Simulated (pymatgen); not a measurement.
# SrI₂: X-ray and neutron lines compared

SrI₂ in the tetragonal space group P4₂/mnm, with a = 7.719 Å and c = 4.974 Å (computed by DFT). Both patterns were computed from this one structure by kinematic theory, for Cu Kα₁ radiation (1.5406 Å) and neutrons of 1.5402 Å (nuclear scattering alone). The axis Q = 4π sin θ/λ doesn’t depend on the wavelength, so lines of the same planes stand at the same place.

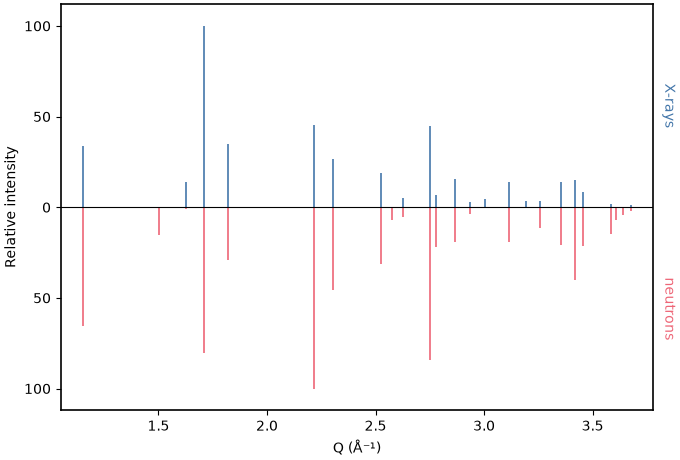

In the range that both cover, (111) (d = 3.676 Å) is the strongest line with X-rays and (211) (d = 2.836 Å) with neutrons. (211) goes from 45 % with X-rays to 100 % with neutrons. X-rays scatter from electrons, so I with 53 of them outweighs Sr with 38, and the atoms' scattering falls off towards high Q. Neutrons scatter from nuclei, without such a fall-off, and with scattering lengths that have nothing to do with the number of electrons: 5.3 fm for I and 7.0 fm for Sr. The X-ray pattern was computed with B factors of 0.8 to 1.0 Å², the neutron pattern with B factors of 1.0 to 1.1 Å². Both patterns are scaled to their strongest line in the range shown, and some weak lines are left out. The structure is taken as given: this run doesn't tell whether it is the form that the compound takes at room conditions.

Measured cost of the runs behind these results (pymatgen, SrI2), all on 1 thread of Arm Neoverse V2, shared host:

| run | wall time |
| --- | --- |
| X-ray powder pattern | 1.5 s |
| neutron powder pattern | 1.6 s |
